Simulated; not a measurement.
# Spin–orbit coupling in the absorption of PbF₂

Fluorocronite (PbF₂), space group Fm3̄m (No. 225), with a = 5.927 Å. Both runs use PBE on 8 × 8 × 8 k-points, for independent particles; one adds spin–orbit coupling. The plot shows ε₂.

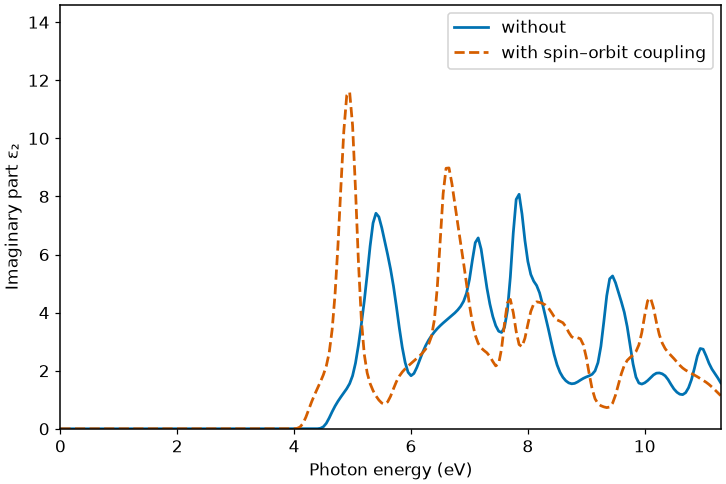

| run | smallest vertical gap (eV) | ε∞ |
| --- | --- | --- |
| without | 4.57 | 3.72 |
| with spin–orbit coupling | 4.18 | 3.88 |

The coupling changes the smallest vertical gap by −0.39 eV. In the range drawn the two curves lie at most 87 % of the tallest peak apart. Small bumps can be left over from the k-mesh. No excitons are included, and in a crystal with so wide a gap they dominate the measured onset. Local fields are left out. PBE as a rule gives too small a gap.

Values given without a source come from calculations.

Measured cost of the runs behind these results (SCF and optical response, PbF2, 3 atoms, k-mesh 7×7×7, cutoff 420 eV, dense mesh 8×8×8), all on 4 threads of Intel Xeon Platinum 8259CL at 2.50GHz (Skylake/Cascade Lake), shared host:

| level | wall time |
| --- | --- |
| PBE | 6 s |
| PBE, spin-orbit | 35 s |
